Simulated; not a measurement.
# H₂Br (doublet): from Hartree-Fock to the top rungs at distance Br1–H2 along a hydrogen transfer = 1.421 Å, 6-31G

Aim: climb from Hartree-Fock through coupled cluster and multireference methods for H₂Br (doublet) at one geometry and basis, and see what each rung misses.

Program: an electronic-structure code, Gaussian basis. Level of theory: 6-31G, core rule «outside noble gas», up to 14 orbitals frozen. These are calculated values, not measurements.

Plan: UHF; CCSD(T) on ROHF; CCSD(T) on UHF; BCCD(T) on ROHF; CISD; CCSDT(Q) on ROHF; CCSDT(Q) on UHF; CISDTQ; CCSDTQ on ROHF; CASSCF and MRCISD+Q, 3 electrons in 3 orbitals; CASSCF and NEVPT2, 3 electrons in 3 orbitals; CASSCF and MRCISD+Q, 9 electrons in 6 orbitals; CASSCF and NEVPT2, 9 electrons in 6 orbitals; Full CI.

14 further runs of the same task are left out: 1 that didn't finish, 13 set aside as unsound or not needed.

### 1 What is computed

The geometry derives from fragments relaxed apart (PBE0/def2-TZVP) and kept rigid, so it is no stationary point. A hydrogen atom is moved between rigid fragments. No spin-orbit coupling is included. The filled d shell of Br may be among the frozen orbitals whatever the setting's name suggests; the logs give the count.

3 atoms, charge 0, spin multiplicity 2.

Atoms are counted from 1 here; the program's logs count them from 0.

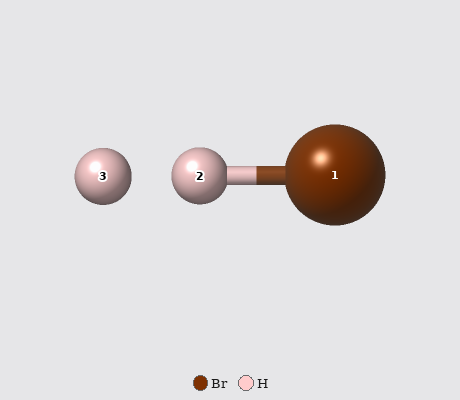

The structure; bromine brown, hydrogen pink; atoms are numbered from 1 in the order of the file.

In the tables R marks a restricted open-shell determinant and U an unrestricted one; 'pair' is the active space of 3 electrons in 3 orbitals; 'valence' is the active space of 9 electrons in 6 orbitals; energies count from the table's Hartree-Fock row.

### 2 UHF

in.yaml

```yaml
crystal:
  periodic: [false, false, false]
  atoms:
    - {symbol: Br, position_ang: [0.000000, 0.000000, -1.286867]}
    - {symbol: H, position_ang: [0.000000, 0.000000, 0.133733]}
    - {symbol: H, position_ang: [0.000000, 0.000000, 1.153133]}
basis:
  gaussian: {orbitals: 6-31G}
magnetization: {spin_polarized: true, initial_magnetization: 1}
hamiltonian: {xc: hf}
output: {orbitals: {seedname: orbitals}}
```

Command:

```bash
$ dft run in.yaml --threads 1 --pin off --events-out ev --progress --plain --max-ram 2393MiB
```

The program printed:

```text
Functional definition: HF
  name "HF"
  cite "Fock, Z. Phys. 61, 126 (1930) doi:10.1007/BF01340294"
  parent pbe
  exchange = exact_x
  correlation = 0
323 factors; integrals over basis functions are off by at most 6.3e-4 eV
mean field evaluation 1: about -70017.0038 eV, gradient 8.4e0 eV
mean field evaluation 2: about -70017.0060 eV, gradient 8.4e0 eV
mean field evaluation 4: about -70017.7370 eV, gradient 1.4e0 eV
mean field evaluation 8: about -70017.7640 eV, gradient 6.6e-4 eV
mean field -70017.76398798 eV, -2573.1053668133 hartree, gradient 7.7e-6 eV, S^2 0.774927; 0 other end points of the search recorded, 0 dependent functions left out
reference -70017.76398798 eV, -2573.1053668133 hartree; 19, 18 occupied and 14, 15 virtual orbitals, 323 factors
Total energy: -70017.76398798 eV, -2573.1053668133 hartree
```

Wall time 0.27 s (1 thread of Arm Neoverse V2, shared host).

From the report: ⟨S²⟩ of the determinant 0.775 (pure doublet: 0.75).

### 3 CCSD(T) on ROHF

in.yaml, as its differences from that of step 2:

```diff
@@ -8,4 +8,3 @@
   gaussian: {orbitals: 6-31G}
-magnetization: {spin_polarized: true, initial_magnetization: 1}
-hamiltonian: {xc: hf}
-output: {orbitals: {seedname: orbitals}}
+magnetization: {spin_polarized: false, initial_magnetization: 1}
+correlation: {method: ccsd_t, electrons: outside_noble_gas}
```

Launched as before.

The program printed (excerpt; [...] marks lines left out):

```text
Functional definition: HF
  name "HF"
  cite "Fock, Z. Phys. 61, 126 (1930) doi:10.1007/BF01340294"
  parent pbe
[...]
323 factors; integrals over basis functions are off by at most 6.3e-4 eV
[...]
mean field -70017.59062130 eV, -2573.0989957054 hartree, gradient 1.6e-6 eV, S^2 0.750000; 3 other end points of the search recorded, 0 dependent functions left out
determinant -70017.59062130 eV, -2573.0989957054 hartree, with singles and doubles -70019.34736865 eV, -2573.1635549798 hartree
determinant -70014.91059040 eV, -2573.0005063863 hartree, with singles and doubles -70016.50083977 eV, -2573.0589469726 hartree
14 core orbitals not correlated: weight in the atoms' cores, before any rotation towards them, 1.000 or more for the frozen orbitals, at most 0.000 for the correlated occupied ones
reference -70017.59062130 eV, -2573.0989957054 hartree; 5, 4 occupied and 14, 15 virtual orbitals, 323 factors
second order -1.34785095 eV of doubles, -0.08284725 eV of singles
cycle   1  -1.76843604 eV  change   -2.0e-1 eV  update   7.7e-3
[...]
cycle   8  -1.77437977 eV  change   -1.4e-6 eV  update   1.7e-6
perturbative correction -0.01869604 eV, -0.0006870668 hartree
Total energy: -70019.38369711 eV, -2573.1648900258 hartree
```

It took 0.87 s on 1 thread of Arm Neoverse V2, shared host.

From the report: correlation -1.7931 eV; T1 0.024; largest double amplitude 0.08.

### 4 CCSD(T) on UHF

in.yaml, as its differences from that of step 3:

```diff
@@ -8,3 +8,3 @@
   gaussian: {orbitals: 6-31G}
-magnetization: {spin_polarized: false, initial_magnetization: 1}
+magnetization: {spin_polarized: true, initial_magnetization: 1}
 correlation: {method: ccsd_t, electrons: outside_noble_gas}
```

The command is unchanged.

The program printed (excerpt; [...] marks lines left out):

```text
Functional definition: HF
  name "HF"
  cite "Fock, Z. Phys. 61, 126 (1930) doi:10.1007/BF01340294"
  parent pbe
[...]
323 factors; integrals over basis functions are off by at most 6.3e-4 eV
[...]
mean field -70017.76398798 eV, -2573.1053668133 hartree, gradient 2.7e-6 eV, S^2 0.774927; 1 other end points of the search recorded, 0 dependent functions left out
determinant -70017.76398798 eV, -2573.1053668133 hartree, with singles and doubles -70019.34835351 eV, -2573.1635911726 hartree
determinant -70014.93370788 eV, -2573.0013559379 hartree, with singles and doubles -70016.50134954 eV, -2573.0589657063 hartree
14 core orbitals not correlated: weight in the atoms' cores, before any rotation towards them, 1.000 or more for the frozen orbitals, at most 0.000 for the correlated occupied ones
reference -70017.76398798 eV, -2573.1053668133 hartree; 5, 4 occupied and 14, 15 virtual orbitals, 323 factors
second order -1.26973968 eV of doubles, -0.00000000 eV of singles
cycle   1  -1.59616990 eV  change   -2.0e-1 eV  update   7.8e-3
[...]
cycle   7  -1.60219072 eV  change    3.6e-6 eV  update   7.1e-6
perturbative correction -0.01788771 eV, -0.0006573612 hartree
Total energy: -70019.38406641 eV, -2573.1649035973 hartree
```

Wall time 0.6 s (1 thread of Arm Neoverse V2, shared host).

From the report: ⟨S²⟩ of the determinant 0.775 (pure doublet: 0.75); correlation -1.6201 eV; T1 0.011; largest double amplitude 0.07.

### 5 BCCD(T) on ROHF

in.yaml, as its differences from that of step 4:

```diff
@@ -8,3 +8,3 @@
   gaussian: {orbitals: 6-31G}
-magnetization: {spin_polarized: true, initial_magnetization: 1}
-correlation: {method: ccsd_t, electrons: outside_noble_gas}
+magnetization: {spin_polarized: false, initial_magnetization: 1}
+correlation: {method: bccd_t, electrons: outside_noble_gas}
```

The command is unchanged.

The program printed (excerpt; [...] marks lines left out):

```text
Functional definition: HF
  name "HF"
  cite "Fock, Z. Phys. 61, 126 (1930) doi:10.1007/BF01340294"
  parent pbe
[...]
323 factors; integrals over basis functions are off by at most 6.3e-4 eV
[...]
mean field -70017.59062130 eV, -2573.0989957054 hartree, gradient 1.6e-6 eV, S^2 0.750000; 3 other end points of the search recorded, 0 dependent functions left out
determinant -70017.59062130 eV, -2573.0989957054 hartree, with singles and doubles -70019.34736865 eV, -2573.1635549798 hartree
determinant -70014.91059040 eV, -2573.0005063863 hartree, with singles and doubles -70016.50083977 eV, -2573.0589469726 hartree
14 core orbitals not correlated: weight in the atoms' cores, before any rotation towards them, 1.000 or more for the frozen orbitals, at most 0.000 for the correlated occupied ones
reference -70017.59062130 eV, -2573.0989957054 hartree; 5, 4 occupied and 14, 15 virtual orbitals, 323 factors
second order -1.34785095 eV of doubles, -0.08284725 eV of singles
cycle   1  -1.77331312 eV  change   -2.0e-1 eV  update   1.1e-2
[...]
cycle   8  -1.77320803 eV  change   -9.2e-6 eV  update   6.2e-6
perturbative correction -0.01995872 eV, -0.0007334695 hartree
Total energy: -70019.38378806 eV, -2573.1648933683 hartree
```

Run time: 0.94 s. Hardware: 1 thread of Arm Neoverse V2, shared host.

From the report: correlation -1.7932 eV; largest double amplitude 0.07.

### 6 CISD

in.yaml, as its differences from that of step 5:

```diff
@@ -9,2 +9,2 @@
 magnetization: {spin_polarized: false, initial_magnetization: 1}
-correlation: {method: bccd_t, electrons: outside_noble_gas}
+correlation: {active_space: {ras: {orbitals: [4, 1, 14], electrons: 9, max_holes: 2, max_particles: 2}, fixed_orbitals: true}}
```

Same command.

The program printed:

```text
Functional definition: HF
  name "HF"
  cite "Fock, Z. Phys. 61, 126 (1930) doi:10.1007/BF01340294"
  parent pbe
  exchange = exact_x
  correlation = 0
323 factors; integrals over basis functions are off by at most 6.3e-4 eV
mean field evaluation 1: about -70016.9890 eV, gradient 1.0e1 eV
mean field evaluation 2: about -70016.9912 eV, gradient 1.0e1 eV
mean field evaluation 4: about -70017.5577 eV, gradient 1.6e0 eV
mean field evaluation 8: about -70017.5906 eV, gradient 7.2e-2 eV
mean field evaluation 16: about -70014.9106 eV, gradient 3.5e-2 eV
mean field evaluation 32: about -70017.2731 eV, gradient 5.0e0 eV
mean field -70017.59062130 eV, -2573.0989957054 hartree, gradient 1.6e-6 eV, S^2 0.750000; 3 other end points of the search recorded, 0 dependent functions left out
reference -70017.59062130 eV, -2573.0989957054 hartree; 19, 18 occupied and 14, 15 virtual orbitals, 323 factors
state -70019.32722507 eV, -2573.1628147166 hartree
Total energy: -70019.32722507 eV, -2573.1628147166 hartree
```

Wall time 0.69 s (1 thread of Arm Neoverse V2, shared host).

From the report: 2,408 determinants.

### 7 CCSDT(Q) on ROHF

in.yaml, as its differences from that of step 6:

```diff
@@ -9,2 +9,2 @@
 magnetization: {spin_polarized: false, initial_magnetization: 1}
-correlation: {active_space: {ras: {orbitals: [4, 1, 14], electrons: 9, max_holes: 2, max_particles: 2}, fixed_orbitals: true}}
+correlation: {method: ccsdt_q, electrons: outside_noble_gas}
```

Launched as before.

The program printed (excerpt; [...] marks lines left out):

```text
Functional definition: HF
  name "HF"
  cite "Fock, Z. Phys. 61, 126 (1930) doi:10.1007/BF01340294"
  parent pbe
[...]
502 factors; integrals over basis functions are off by at most 7.7e-8 eV
[...]
mean field -70017.59075090 eV, -2573.0990004681 hartree, gradient 5.5e-6 eV, S^2 0.750000; 3 other end points of the search recorded, 0 dependent functions left out
determinant -70017.59075090 eV, -2573.0990004681 hartree, with singles and doubles -70019.34762051 eV, -2573.1635642354 hartree
determinant -70014.91071738 eV, -2573.0005110527 hartree, with singles and doubles -70016.50104055 eV, -2573.0589543514 hartree
14 core orbitals not correlated: weight in the atoms' cores, before any rotation towards them, 1.000 or more for the frozen orbitals, at most 0.000 for the correlated occupied ones
reference -70017.59075090 eV, -2573.0990004681 hartree; 5, 4 occupied and 14, 15 virtual orbitals, 502 factors
second order -1.34794672 eV of doubles, -0.08284809 eV of singles
cycle   1  -1.65722092 eV  change   -2.2e-1 eV  update   4.3e-2
[...]
cycle  11  -1.79724065 eV  change   -7.7e-7 eV  update   7.3e-7
perturbative correction -0.00005760 eV, -0.0000021167 hartree
Total energy: -70019.38804915 eV, -2573.1650499605 hartree
```

Run time: 3.2 s. Hardware: 1 thread of Arm Neoverse V2, shared host.

From the report: correlation -1.7973 eV; T1 0.024; largest double amplitude 0.08.

### 8 CCSDT(Q) on UHF

in.yaml, as its differences from that of step 7:

```diff
@@ -8,3 +8,3 @@
   gaussian: {orbitals: 6-31G}
-magnetization: {spin_polarized: false, initial_magnetization: 1}
+magnetization: {spin_polarized: true, initial_magnetization: 1}
 correlation: {method: ccsdt_q, electrons: outside_noble_gas}
```

Same command.

The program printed (excerpt; [...] marks lines left out):

```text
Functional definition: HF
  name "HF"
  cite "Fock, Z. Phys. 61, 126 (1930) doi:10.1007/BF01340294"
  parent pbe
[...]
502 factors; integrals over basis functions are off by at most 7.7e-8 eV
[...]
mean field -70017.76411988 eV, -2573.1053716606 hartree, gradient 3.0e-6 eV, S^2 0.774928; 1 other end points of the search recorded, 0 dependent functions left out
determinant -70017.76411988 eV, -2573.1053716606 hartree, with singles and doubles -70019.34860379 eV, -2573.1636003700 hartree
determinant -70014.93383594 eV, -2573.0013606440 hartree, with singles and doubles -70016.50155081 eV, -2573.0589731028 hartree
14 core orbitals not correlated: weight in the atoms' cores, before any rotation towards them, 1.000 or more for the frozen orbitals, at most 0.000 for the correlated occupied ones
reference -70017.76411988 eV, -2573.1053716606 hartree; 5, 4 occupied and 14, 15 virtual orbitals, 502 factors
second order -1.26983031 eV of doubles, -0.00000000 eV of singles
cycle   1  -1.48213869 eV  change   -2.1e-1 eV  update   4.0e-2
[...]
cycle  11  -1.62407140 eV  change   -8.9e-7 eV  update   1.1e-6
perturbative correction -0.00003873 eV, -0.0000014234 hartree
Total energy: -70019.38823002 eV, -2573.1650566073 hartree
```

It took 2.7 s on 1 thread of Arm Neoverse V2, shared host.

From the report: ⟨S²⟩ of the determinant 0.775 (pure doublet: 0.75); correlation -1.6241 eV; T1 0.011; largest double amplitude 0.08.

### 9 CISDTQ

in.yaml, as its differences from that of step 8:

```diff
@@ -8,3 +8,3 @@
   gaussian: {orbitals: 6-31G}
-magnetization: {spin_polarized: true, initial_magnetization: 1}
-correlation: {method: ccsdt_q, electrons: outside_noble_gas}
+magnetization: {spin_polarized: false, initial_magnetization: 1}
+correlation: {active_space: {ras: {orbitals: [4, 1, 14], electrons: 9, max_holes: 4, max_particles: 4}, fixed_orbitals: true}}
```

The command is unchanged.

The program printed:

```text
Functional definition: HF
  name "HF"
  cite "Fock, Z. Phys. 61, 126 (1930) doi:10.1007/BF01340294"
  parent pbe
  exchange = exact_x
  correlation = 0
323 factors; integrals over basis functions are off by at most 6.3e-4 eV
mean field evaluation 1: about -70016.9890 eV, gradient 1.0e1 eV
mean field evaluation 2: about -70016.9912 eV, gradient 1.0e1 eV
mean field evaluation 4: about -70017.5577 eV, gradient 1.6e0 eV
mean field evaluation 8: about -70017.5906 eV, gradient 7.2e-2 eV
mean field evaluation 16: about -70014.9106 eV, gradient 3.5e-2 eV
mean field evaluation 32: about -70017.2731 eV, gradient 5.0e0 eV
mean field -70017.59062130 eV, -2573.0989957054 hartree, gradient 1.6e-6 eV, S^2 0.750000; 3 other end points of the search recorded, 0 dependent functions left out
reference -70017.59062130 eV, -2573.0989957054 hartree; 19, 18 occupied and 14, 15 virtual orbitals, 323 factors
state -70019.38693180 eV, -2573.1650088986 hartree
Total energy: -70019.38693180 eV, -2573.1650088986 hartree
```

It took 4.8 s on 1 thread of Arm Neoverse V2, shared host.

From the report: 340,546 determinants.

### 10 CCSDTQ on ROHF

in.yaml, as its differences from that of step 9:

```diff
@@ -9,2 +9,2 @@
 magnetization: {spin_polarized: false, initial_magnetization: 1}
-correlation: {active_space: {ras: {orbitals: [4, 1, 14], electrons: 9, max_holes: 4, max_particles: 4}, fixed_orbitals: true}}
+correlation: {method: ccsdtq, electrons: outside_noble_gas}
```

Same command.

The program printed (excerpt; [...] marks lines left out):

```text
Functional definition: HF
  name "HF"
  cite "Fock, Z. Phys. 61, 126 (1930) doi:10.1007/BF01340294"
  parent pbe
[...]
502 factors; integrals over basis functions are off by at most 7.7e-8 eV
[...]
mean field -70017.59075090 eV, -2573.0990004681 hartree, gradient 5.5e-6 eV, S^2 0.750000; 3 other end points of the search recorded, 0 dependent functions left out
determinant -70017.59075090 eV, -2573.0990004681 hartree, with singles and doubles -70019.34762051 eV, -2573.1635642354 hartree
determinant -70014.91071738 eV, -2573.0005110527 hartree, with singles and doubles -70016.50104055 eV, -2573.0589543514 hartree
14 core orbitals not correlated: weight in the atoms' cores, before any rotation towards them, 1.000 or more for the frozen orbitals, at most 0.000 for the correlated occupied ones
reference -70017.59075090 eV, -2573.0990004681 hartree; 5, 4 occupied and 14, 15 virtual orbitals, 502 factors
second order -1.34794672 eV of doubles, -0.08284809 eV of singles
cycle   1  -1.65722092 eV  change   -2.2e-1 eV  update   4.3e-2
[...]
cycle  11  -1.79735711 eV  change   -8.1e-8 eV  update   8.4e-7
Total energy: -70019.38810801 eV, -2573.1650521235 hartree
```

It took 23 s on 1 thread of Arm Neoverse V2, shared host; peak memory 0.31 GiB.

From the report: correlation -1.7974 eV; T1 0.024; largest double amplitude 0.08.

### 11 CASSCF and MRCISD+Q, 3 electrons in 3 orbitals

in.yaml, as its differences from that of step 10:

```diff
@@ -9,2 +9,2 @@
 magnetization: {spin_polarized: false, initial_magnetization: 1}
-correlation: {method: ccsdtq, electrons: outside_noble_gas}
+correlation: {method: fic_mrcisd_q, electrons: outside_noble_gas, active_space: {window: {electrons: 3, orbitals: 3}}}
```

Launched as before.

The program printed (excerpt; [...] marks lines left out):

```text
Functional definition: HF
  name "HF"
  cite "Fock, Z. Phys. 61, 126 (1930) doi:10.1007/BF01340294"
  parent pbe
[...]
323 factors; integrals over basis functions are off by at most 6.3e-4 eV
[...]
mean field -70017.59062130 eV, -2573.0989957054 hartree, gradient 1.6e-6 eV, S^2 0.750000; 3 other end points of the search recorded, 0 dependent functions left out
reference -70017.59062130 eV, -2573.0989957054 hartree; 19, 18 occupied and 14, 15 virtual orbitals, 323 factors
state -70018.21273778 eV, -2573.1218580641 hartree
contracted CI cycle   1: correlation 0.00000000 eV, 0.0000000000 hartree, residual 9.59e0 eV
contracted CI cycle   2: correlation -1.10429362 eV, -0.0405820419 hartree, residual 1.36e0 eV
contracted CI cycle   3: correlation -1.13556645 eV, -0.0417312973 hartree, residual 3.35e-1 eV
contracted CI cycle   4: correlation -1.13706316 eV, -0.0417863004 hartree, residual 9.33e-2 eV
contracted CI cycle   5: correlation -1.13721122 eV, -0.0417917415 hartree, residual 3.65e-2 eV
contracted CI cycle   6: correlation -1.13723493 eV, -0.0417926127 hartree, residual 1.36e-2 eV
contracted CI cycle   7: correlation -1.13723797 eV, -0.0417927247 hartree, residual 4.07e-3 eV
contracted CI cycle   8: correlation -1.13723820 eV, -0.0417927329 hartree, residual 9.17e-4 eV
state -70018.21273778 eV, -2573.1218580641 hartree; corrected -70019.37367892 eV, -2573.1645218642 hartree
Total energy: -70019.37367892 eV, -2573.1645218642 hartree
```

Wall time 0.78 s (1 thread of Arm Neoverse V2, shared host).

From the report: 9 determinants; active occupations 1.97, 1.00, 0.03.

### 12 CASSCF and NEVPT2, 3 electrons in 3 orbitals

in.yaml, as its differences from that of step 11:

```diff
@@ -9,2 +9,2 @@
 magnetization: {spin_polarized: false, initial_magnetization: 1}
-correlation: {method: fic_mrcisd_q, electrons: outside_noble_gas, active_space: {window: {electrons: 3, orbitals: 3}}}
+correlation: {method: sc_nevpt2, electrons: outside_noble_gas, active_space: {window: {electrons: 3, orbitals: 3}}}
```

Same command.

The program printed:

```text
Functional definition: HF
  name "HF"
  cite "Fock, Z. Phys. 61, 126 (1930) doi:10.1007/BF01340294"
  parent pbe
  exchange = exact_x
  correlation = 0
323 factors; integrals over basis functions are off by at most 6.3e-4 eV
mean field evaluation 1: about -70016.9890 eV, gradient 1.0e1 eV
mean field evaluation 2: about -70016.9912 eV, gradient 1.0e1 eV
mean field evaluation 4: about -70017.5577 eV, gradient 1.6e0 eV
mean field evaluation 8: about -70017.5906 eV, gradient 7.2e-2 eV
mean field evaluation 16: about -70014.9106 eV, gradient 3.5e-2 eV
mean field evaluation 32: about -70017.2731 eV, gradient 5.0e0 eV
mean field -70017.59062130 eV, -2573.0989957054 hartree, gradient 1.6e-6 eV, S^2 0.750000; 3 other end points of the search recorded, 0 dependent functions left out
reference -70017.59062130 eV, -2573.0989957054 hartree; 19, 18 occupied and 14, 15 virtual orbitals, 323 factors
state -70018.21273778 eV, -2573.1218580641 hartree
state -70018.21273778 eV, -2573.1218580641 hartree; corrected -70019.20668549 eV, -2573.1583849687 hartree
Total energy: -70019.20668549 eV, -2573.1583849687 hartree
```

Run time: 0.69 s. Hardware: 1 thread of Arm Neoverse V2, shared host.

From the report: 9 determinants; active occupations 1.97, 1.00, 0.03.

[end of part 1 of 2]
